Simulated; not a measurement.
# Collinear magnetic orders of BaCr2As2

Aim: find out whether BaCr2As2 carries moments, and which collinear order costs least.

Main program and level: unnamed code; PBEsol; plane-wave spin-polarised DFT, collinear, default PAW files, self-consistent single point.

Experimental background.

For BaCr2As2, ThCr2Si2 type tetragonal (polycrystalline, instrument E9, 2 K), “Antiferromagnetic structure and electronic properties of BaCr2As2 and BaCrFeAs2” (2017, arxiv:1701.03127) gives, by powder neutron diffraction: moment (ordered moment per Cr, G-type AFM) 1.88 ± 0.02 μB [E9 instrument value, called more reliable; E2 data give 1.80(2) muB].

In doubt: warnings of the run leave room for a lower electronic state, so energies may not be the lowest and differences between runs may mislead.

**1. The structure**

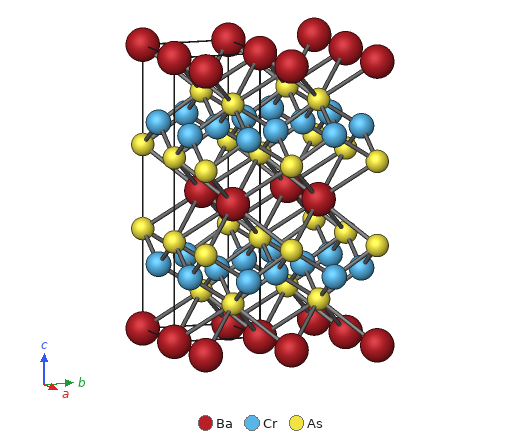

Start, viewed slightly off an axis; barium red, chromium blue, arsenic yellow. 2×2×1 cells are drawn. This picture shows the conventional cell, with its axes. Some periodic images of atoms are drawn too.

Structure file:

```cif
data_structure
_symmetry_space_group_name_H-M 'P 1'
_symmetry_Int_Tables_number 1
_cell_length_a 7.1229
_cell_length_b 7.1229
_cell_length_c 7.1229
_cell_angle_alpha 146.293
_cell_angle_beta 146.293
_cell_angle_gamma 48.411
_cell_volume 110.82
loop_
_atom_site_label
_atom_site_type_symbol
_atom_site_fract_x
_atom_site_fract_y
_atom_site_fract_z
_atom_site_occupancy
Ba1 Ba 0.00000 0.00000 0.00000 1
Cr2 Cr 0.75000 0.25000 0.50000 1
Cr3 Cr 0.25000 0.75000 0.50000 1
As4 As 0.35179 0.35179 0.00000 1
As5 As 0.64821 0.64821 0.00000 1
```

**2. Start 1: ferro ++**

A self-consistent run from these starting moments shows which magnetic state they lead to.

All moments start parallel, the simplest order.

Input file input.yaml:

```yaml
crystal:
  lattice:
    - [-2.065104, 2.065104, 6.496691]
    - [2.065104, -2.065104, 6.496691]
    - [2.065104, 2.065104, -6.496691]
  atoms:
    - { symbol: Ba, position: [0.0, 0.0, 0.0] }
    - { symbol: Cr, position: [0.75, 0.25, 0.5], spin: 2.5 }
    - { symbol: Cr, position: [0.25, 0.75, 0.5], spin: 2.5 }
    - { symbol: As, position: [0.351788, 0.351788, 0.0] }
    - { symbol: As, position: [0.648212, 0.648212, 0.0] }
magnetization:
  spin_polarized: true
kpoints:
  mp_grid: { grid: [12, 12, 12] }
hamiltonian:
  xc: pbesol
scf:
  occupations: { method: fermi_dirac, width: 0.1 }
checkpoint:
  write: ground.run
  compress: false
  write_wavefunctions: false
  write_every: 100000
output:
  write_density: true
  write_potential: true
  elf: true
  volumetric_format: npy
```

Command:

```console
> dft run input.yaml --threads 4 --pin off --max-ram 8192MiB --backend cpu --events-out ev --progress --plain --runs-dir out
```

Numbers of over 12 decimals in the logs are rounded to 6 here.

The log of the run:

```text
basis.fft_grid_basis auto: the FFT boxes are laid along the combinations [[1, -1, 0], [0, 1, 0], [1, 0, 1]] of the cell's own vectors, 5.841, 7.123 and 4.130 Å long. The dense box has 40×48×30 points. Along the cell's own vectors, as sized, it would have 48×48×48, 1.92 times as many. Of the 16 symmetry operations that the crystal satisfies within crystal.symmetry.tolerance (time reversal apart; of a slab, those that  [...]
Engine: dft, aarch64-unknown-linux-gnu
Pseudopotentials: kind: paw
Pseudopotential: Ba, paw, valence charge 10, recommended cutoff 420 eV (normal), Ba.paw
Pseudopotential: Cr, paw, valence charge 14, recommended cutoff 420 eV (normal), Cr.paw
Pseudopotential: As, paw, valence charge 15, recommended cutoff 420 eV (normal), As.paw
Functional definition: PBEsol
  exchange = pbesol_x
  correlation = pbesol_c
Crystal: 5 atoms, lattice volume = 110.825 Å³
Basis set: ecut = 420 eV, 2153 PW (Γ), FFT grids on a1−a2, a2, a1+a3
Bands: 44, of which v1, the nominal top of the filled ones, is band 34 counted from 1 (33 counted from 0)
Symmetry: 16 space group operations
Space group: I4/mmm (ITA 139), of the structure as read, at distance tolerance 4.8e-5 Å
Magnetic group: BNS 139.531 (UNI 1191), of the structure as read, at distance tolerance 4.8e-5 Å
k-points: 163 of 1728
Non-local potential: Ba, projectors of the file, l = 0: 3, l = 1: 2, l = 2: 2, l = 3: 2
Non-local potential: Cr, projectors of the file, l = 0: 3, l = 1: 2, l = 2: 3, l = 3: 1
Non-local potential: As, projectors of the file, l = 0: 2, l = 1: 2, l = 2: 3, l = 3: 1
PAW form: soft (Blöchl's): semilocal exchange-correlation on the pseudo side does not see the compensation charge
PAW frozen core: Ba, regenerated for the run's functional, and the local potential with it (the file was generated under x = pbe(κ = 0.804, μ = 0.219515), c = pbe(β = 0.066725))
PAW frozen core: Cr, regenerated for the run's functional, and the local potential with it (the file was generated under x = pbe(κ = 0.804, μ = 0.219515), c = pbe(β = 0.066725))
PAW frozen core: As, regenerated for the run's functional, and the local potential with it (the file was generated under x = pbe(κ = 0.804, μ = 0.219515), c = pbe(β = 0.066725))
PAW one-centre angular grid: Ba, 194 points (default); XC on 64 Gauss nodes
PAW one-centre angular grid: Cr, 590 points (default); XC on 64 Gauss nodes
PAW one-centre angular grid: As, 590 points (default); XC on 64 Gauss nodes
Initial density: superposition of atomic densities (chi_scale 0.1, normalization cell, long waves kept (reshape's long-wave potential 0.03 eV rms))
Starting moments: Σ|m| = 5 μB on 2 of 5 sites
Initial wavefunctions: pseudopotential atomic-orbital guess
Functional: x = pbesol(κ = 0.804, μ = 0.123457), c = pbesol(β = 0.046)
SCF iter   1: F=—  HF=-22191.817576 eV  |F-HF|=—  |Δ(HF+E_count)|=         —  Δρ=8.77e-2 (↑8.77e-2 ↓3.07e-2)  dr2=2.07e1  dr2_m=1.15e0  M=2.862 μB ∫|m|=3.329 μB  β_m=0.30  ethr=3.10e-3  ⟨swp⟩=9.8  Hψ=67816  notcnv=0
Mixer restart at iter 1: flushing history
preconditioner: auto → Kerker (q_TF=auto, 2.515 Å⁻¹)  [metal: Δε(μ)=0.002 eV  Ē_g=8.085 eV  σ=0.100 eV  W_gap=0.01  n_scr=32 (ndim 8)  ℏωp=19.3 eV  f_vac=0.000  D(μ)=5.98/eV (n_scr^D=54)]
spin=Collinear: Kerker preconditioning applied to the charge; magnetization (m = ρ↑ − ρ↓) channel mixes plain (no charge-response kernel on spin).
SCF iter   2: F=—  HF=-22190.093693 eV  |F-HF|=—  |Δ(HF+E_count)|=    1.72e0  Δρ=2.17e-2 (↑2.16e-2 ↓2.17e-2)  dr2=4.22e0  dr2_m=3.87e-2  M=3.906 μB ∫|m|=4.286 μB  β_m=0.35  ethr=3.10e-3  ⟨swp⟩=4.0  Hψ=34544  notcnv=0  defer=72
SCF iter   3: F=—  HF=-22189.423259 eV  |F-HF|=—  |Δ(HF+E_count)|=   6.70e-1  Δρ=1.80e-2 (↑1.80e-2 ↓1.67e-2)  dr2=9.46e-1  dr2_m=1.87e-1  M=4.464 μB ∫|m|=4.873 μB  β_m=0.68  ethr=3.10e-3  ⟨swp⟩=3.5  Hψ=23217  notcnv=0  defer=35
SCF iter   4: F=—  HF=-22189.245482 eV  |F-HF|=—  |Δ(HF+E_count)|=   1.78e-1  Δρ=8.28e-3 (↑8.28e-3 ↓5.04e-3)  dr2=2.25e-1  dr2_m=3.53e-3  M=4.737 μB ∫|m|=5.258 μB  β_m=0.64  ethr=1.39e-3  ⟨swp⟩=4.9  Hψ=28242  notcnv=0  defer=25
SCF iter   5: F=—  HF=-22189.258495 eV  |F-HF|=—  |Δ(HF+E_count)|=         —  Δρ=2.33e-3 (↑2.03e-3 ↓2.33e-3)  dr2=3.39e-2  dr2_m=2.62e-4  M=4.681 μB ∫|m|=5.194 μB  β_m=0.64  ethr=3.31e-4  ⟨swp⟩=3.3  Hψ=30125  notcnv=0  defer=28
Mixer restart at iter 5: flushing history
SCF iter   6: F=—  HF=-22189.261279 eV  |F-HF|=—  |Δ(HF+E_count)|=   2.78e-3  Δρ=1.39e-3 (↑1.39e-3 ↓1.27e-3)  dr2=7.82e-3  dr2_m=8.96e-4  M=4.662 μB ∫|m|=5.171 μB  β_m=0.77  ethr=4.99e-5  ⟨swp⟩=2.0  Hψ=21409  notcnv=0  defer=29
SCF iter   7: F=—  HF=-22189.259914 eV  |F-HF|=—  |Δ(HF+E_count)|=   1.36e-3  Δρ=1.03e-3 (↑1.03e-3 ↓4.73e-4)  dr2=4.51e-3  dr2_m=1.47e-4  M=4.684 μB ∫|m|=5.193 μB  β_m=0.71  ethr=1.15e-5  ⟨swp⟩=2.0  Hψ=27270  notcnv=0  defer=29
SCF iter   8: F=—  HF=-22189.259098 eV  |F-HF|=—  |Δ(HF+E_count)|=   8.16e-4  Δρ=5.27e-4 (↑5.27e-4 ↓3.93e-4)  dr2=9.97e-4  dr2_m=7.67e-6  M=4.677 μB ∫|m|=5.182 μB  β_m=0.85  ethr=6.63e-6  ⟨swp⟩=2.0  Hψ=19109  notcnv=0  defer=33
SCF iter   9: F=—  HF=-22189.259593 eV  |F-HF|=—  |Δ(HF+E_count)|=   4.95e-4  Δρ=1.82e-4 (↑1.82e-4 ↓1.02e-4)  dr2=1.14e-4  dr2_m=7.69e-6  M=4.686 μB ∫|m|=5.191 μB  β_m=0.77  ethr=1.47e-6  ⟨swp⟩=2.6  Hψ=27653  notcnv=0  defer=32
SCF iter  10: F=—  HF=-22189.259543 eV  |F-HF|=—  |Δ(HF+E_count)|=   4.99e-5  Δρ=1.64e-4 (↑1.64e-4 ↓6.38e-5)  dr2=6.93e-5  dr2_m=4.09e-6  M=4.688 μB ∫|m|=5.193 μB  β_m=0.82  ethr=1.68e-7  ⟨swp⟩=2.0  Hψ=20615  notcnv=0  defer=33
SCF iter  11: F=—  HF=-22189.259544 eV  |F-HF|=—  |Δ(HF+E_count)|=   1.14e-6  Δρ=4.38e-5 (↑4.38e-5 ↓1.92e-5)  dr2=7.68e-6  dr2_m=2.29e-7  M=4.688 μB ∫|m|=5.193 μB  β_m=0.91  ethr=1.02e-7  ⟨swp⟩=2.3  Hψ=22629  notcnv=0  defer=33
SCF iter  12: F=—  HF=-22189.259545 eV  |F-HF|=—  |Δ(HF+E_count)|=   3.85e-7  Δρ=1.20e-5 (↑1.20e-5 ↓7.80e-6)  dr2=8.56e-7  dr2_m=6.63e-9  M=4.687 μB ∫|m|=5.192 μB  β_m=0.95  ethr=1.13e-8  ⟨swp⟩=2.0  Hψ=20692  notcnv=0  defer=33
SCF iter  13: F=—  HF=-22189.259545 eV  |F-HF|=—  |Δ(HF+E_count)|=   7.61e-8  Δρ=1.52e-6 (↑1.30e-6 ↓1.52e-6)  dr2=1.01e-8  dr2_m=3.71e-10  M=4.687 μB ∫|m|=5.192 μB  β_m=0.98  ethr=1.26e-9  ⟨swp⟩=2.0  Hψ=19020  notcnv=0  defer=33
SCF iter  14: F=-22189.259545 eV  HF=-22189.259545 eV  |F-HF|=4.89e-9  |Δ(HF+E_count)|=   2.22e-9  Δρ=9.03e-7 (↑7.86e-7 ↓9.03e-7)  dr2=5.96e-9  dr2_m=1.89e-11  M=4.687 μB ∫|m|=5.192 μB  ethr=1.49e-11  ⟨swp⟩=5.1  Hψ=53219  notcnv=0
SCF 1 converged in 14 iterations: F = -22189.259545 eV  dr2 = 5.96e-9
  greatest PAW one-centre occupation: 1.000 electrons in one spin orbital (limit 2), on the Cr atom at site 2 (counted from 0), in its partial waves of l = 0
WARN: an SCF from antiferromagnetic starting moments (0.00, -2.50, 2.50, 0.00, 0.00 Bohr magnetons, atom by atom) was not made, by what the run has read of turns of its moments that order reads lower: the deck asks for what bars it, or types moments that do (magnetization.spin_polarized, in the input reference, names some of the keys), or the run goes by scf.lower_state_search: light, the default, which as a rule tries one only behind a close that has lost an order of both signs, or on which an open d or half-filled 4f shell of a PAW file has lost a moment that was set nearer to Hund's than to what is left; [rest of the remark cut]
SCF converged after 14 iterations
Magnetization: 4.6873 μB (36.3437 up, 31.6563 down)
Absolute magnetization: 5.1890 μB (∫|ρ↑−ρ↓|, with the PAW one-centre terms)
Spin contamination: 0.1615 ħ² per cell (⟨S²⟩ above its minimum at these occupations)
Per-site moments (μB) at R_I (Å): [(-0.0048235, 1.443038), (2.139212, 1.011580), (2.139212, 1.011580), (-0.073832, 1.011580), (-0.073832, 1.011580)]
Free energy (F): -22189.259545 eV
Harris-Foulkes:  -22189.259545 eV  (|F-HF|=4.89e-9)
Internal energy: -22189.135329 eV  (E = F + TS)
E sigma→0 (E₀):  -22189.197437 eV
Entropy (-TS):   -0.124215 eV (-24.843 meV/atom)
Fermi energy:    11.536101 eV
--- Per-component energies (eV) ---
  E_band       = -945.627547
  E_kinetic    = 1061.963863
  E_local      = -8856.886321  (includes V_loc(G=0)·N_el)
  E_nonlocal   = -1110.419956
  E_hartree    = 4334.801007
  E_xc         = -600.446448
  E_vxc        = -647.971707  (∫ρ·V_xc dr)
  E_paw        = -11067.195171  (= ΣΔE_a)
  E_vpaw       = -61.922243  (= ΣTr[D̂ρ^β])
  E_aug_tail   = 0.000680  (compensation charges beyond the density's cutoff)
  E_ewald      = -5953.357273
  E_core_change = 2.404290  (= ΣΔE_core)
  E_smearing   = -0.124215  (= −TS)
  E_closure    = -0.000000  (closes the sum)
  Σ components = -22189.259545   (vs F -22189.259545, Δ=0.00e0)
--- Band table (eV; the first three rows and the last of 326) ---
  k-point 0 ↑: bands = [... 30 lower, 9.2454, 10.3994, 10.4772, 11.3147, 11.3185, 11.3185, 11.7846, 12.4085, ... 6 higher]
  k-point 1 ↑: bands = [... 30 lower, 9.3089, 10.4405, 10.4895, 11.1658, 11.2257, 11.2355, 11.8425, 12.4215, ... 6 higher]
  k-point 2 ↑: bands = [... 30 lower, 9.4505, 10.4668, 10.4835, 10.8331, 11.0187, 11.0420, 11.9421, 12.4339, ... 6 higher]
  k-point 162 ↓: bands = [... 30 lower, 10.5311, 11.2036, 11.2429, 13.0403, 13.3668, 13.3668, 13.6326, 13.7022, ... 6 higher]
```

Elapsed: 47 s, on 4 threads of Arm Neoverse V2, shared host; peak memory 1.3 GiB.

Site moment by atom:

| atom | site moment (μB) |
| --- | --- |
| Ba1 | 0.00 |
| Cr2 | 2.14 |
| Cr3 | 2.14 |
| As4 | -0.07 |
| As5 | -0.07 |

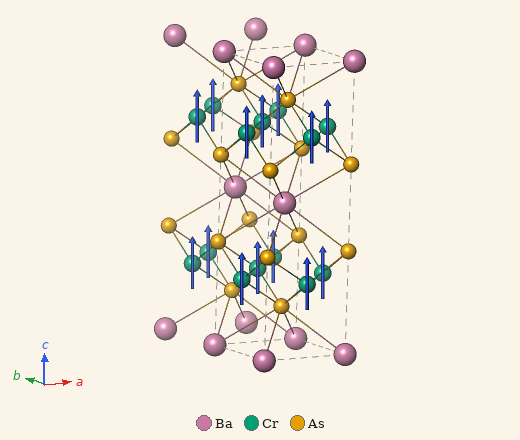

Site moment as arrows, the longest 2.14 μB. Up and down stand for the sign. Arrows give size and sign along the axis of quantisation, drawn up and down the page. 1×2×1 conventional cells are drawn. Some periodic images of atoms are drawn too.

The run ends ferromagnetic, with moments up to 2.14 μB.

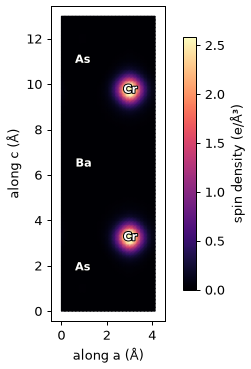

Spin density in the ac plane of the conventional cell at fractional y = 0.000, with atoms of Ba and Cr and As within 0.2 Å of it. The map starts off the cell's origin, so that atoms lie inside it.

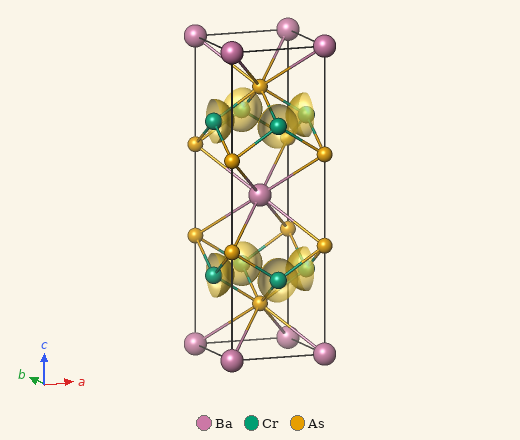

Surface of spin density = 0.19 e/Å³, which holds about 70 % of the integral of its size.

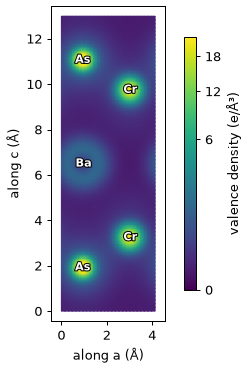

Valence density in the ac plane of the conventional cell at fractional y = 0.000, with atoms of Ba and Cr and As within 0.2 Å of it. It is the smooth field of the valence electrons, not physical close to the nuclei. The map starts off the cell's origin, so that atoms lie inside it. The colour scale is stretched toward low values.

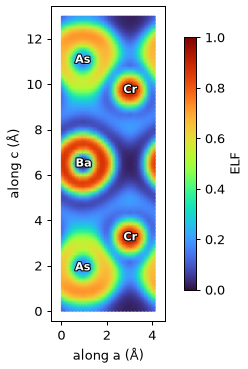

ELF in the ac plane of the conventional cell at fractional y = 0.000, with atoms of Ba and Cr and As within 0.2 Å of it. It is the smooth field of the valence electrons, not physical close to the nuclei. The map starts off the cell's origin, so that atoms lie inside it.

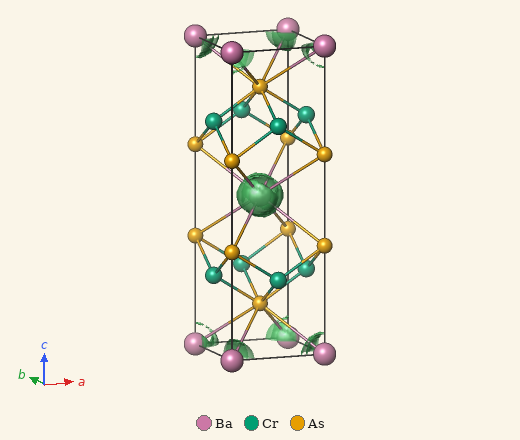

Surface of ELF = 0.85.

**3. Start 2: antiferro +−**

Now an order with opposed moments, at the same cutoff and smearing.

input.yaml, the sections that differ from step 2:

```yaml
crystal:
  lattice:
    - [-2.065104, 2.065104, 6.496691]
    - [2.065104, -2.065104, 6.496691]
    - [2.065104, 2.065104, -6.496691]
  atoms:
    - { symbol: Ba, position: [0.0, 0.0, 0.0] }
    - { symbol: Cr, position: [0.75, 0.25, 0.5], spin: 2.5 }
    - { symbol: Cr, position: [0.25, 0.75, 0.5], spin: -2.5 }
    - { symbol: As, position: [0.351788, 0.351788, 0.0] }
    - { symbol: As, position: [0.648212, 0.648212, 0.0] }
# magnetization, kpoints, hamiltonian, scf, checkpoint: as in step 2
# output: removed
```

The log of the run:

```text
[...]
Crystal: 5 atoms, lattice volume = 110.825 Å³
Basis set: ecut = 420 eV, 2153 PW (Γ), FFT grids on a1+a3, a2+a3, a3
Bands: 44, of which v1, the nominal top of the filled ones, is band 34 counted from 1 (33 counted from 0)
Symmetry: 8 space group operations
[...]
k-points: 163 of 1728 (time reversal used)
[...]
Starting moments: Σ|m| = 5 μB on 2 of 5 sites
Starting magnetic order: antiferromagnet; an inversion exchanges its spin sublattices: spin-degenerate at every k-point
[...]
SCF iter   1: F=—  HF=-22191.837533 eV  |F-HF|=—  |Δ(HF+E_count)|=         —  Δρ=5.94e-2 (↑5.94e-2 ↓5.94e-2)  dr2=2.06e1  dr2_m=3.93e-1  M=-0.000 μB ∫|m|=4.063 μB  β_m=0.30  ethr=3.10e-3  ⟨swp⟩=9.9  Hψ=69339  notcnv=0
[...]
SCF iter  13: F=-22189.384905 eV  HF=-22189.384905 eV  |F-HF|=8.58e-8  |Δ(HF+E_count)|=   6.94e-9  Δρ=4.77e-6 (↑3.95e-6 ↓4.77e-6)  dr2=8.84e-8  dr2_m=3.88e-9  M=-0.000 μB ∫|m|=5.791 μB  ethr=4.02e-11  ⟨swp⟩=2.1  Hψ=44308  notcnv=0
SCF 1 converged in 13 iterations: F = -22189.384905 eV  dr2 = 8.84e-8
[...]
WARN: an SCF from ferromagnetic starting moments (0.00, -2.56, -2.56, 0.00, 0.00 Bohr magnetons, atom by atom) was not made, by what the run has read of turns of its moments that order reads lower: the deck asks for what bars it, or types moments that do (magnetization.spin_polarized, in the input reference, names some of the keys), or the run goes by scf.lower_state_search: light, the default, which as a rule tries one only behind a close that has lost an order of both signs, or on which an open d or half-filled 4f shell of a PAW file has lost a moment that was set nearer to Hund's than to what is left; [rest of the remark cut]
SCF converged after 13 iterations
Magnetization: -0.0000 μB (34.0000 up, 34.0000 down)
Absolute magnetization: 5.7986 μB (∫|ρ↑−ρ↓|, with the PAW one-centre terms)
[...]
Per-site moments (μB) at R_I (Å): [(-6.271115211577686e-9, 1.443038), (2.396888, 1.011580), (-2.396894, 1.011580), (-2.6268672767602665e-7, 1.011580), (-2.62686727909863e-7, 1.011580)]
Free energy (F): -22189.384905 eV
[...]
Internal energy: -22189.254884 eV  (E = F + TS)
E sigma→0 (E₀):  -22189.319895 eV
Entropy (-TS):   -0.130021 eV (-26.004 meV/atom)
Fermi energy:    11.387158 eV
[...]
```

It took 55 s on 4 threads; peak memory 1.3 GiB.

Site moment by atom:

| atom | site moment (μB) |
| --- | --- |
| Ba1 | 0.00 |
| Cr2 | 2.40 |
| Cr3 | -2.40 |
| As4 | 0.00 |
| As5 | 0.00 |

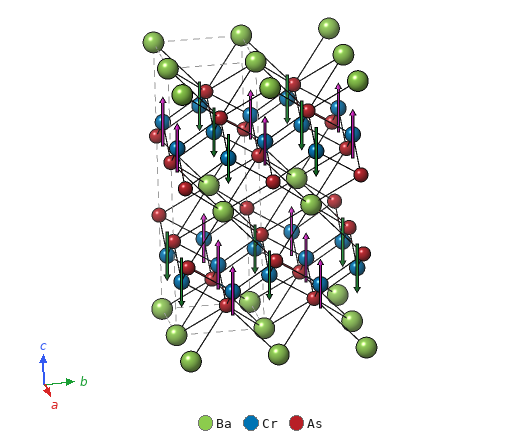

Site moment as arrows, the longest 2.40 μB. Up and down stand for the sign. Arrows give size and sign along the axis of quantisation, drawn up and down the page. The two directions have two colours. 2×2×1 conventional cells are drawn. Some periodic images of atoms are drawn too.

The run ends antiferromagnetic, with moments up to 2.40 μB, 25.1 meV an atom below the first run in free energy.

[end of part 1 of 2]

[Logs and program files are shortened in this print: banners, set-up blocks, solver, clock and traceback lines can be left out without a mark of their own.]

[Logs are printed without paths, hosts, clocks, repeated set-up lines and the standing remarks that a program may print on its own settings, such as how far it seeks lower states.]

[Hosts, paths, dates, database ids (printed as entryN), source tags and the programs' standing remarks are cut or masked in the printed files.]

[Where a cell is said to come from a database of computed structures, the database is the Materials Project.]
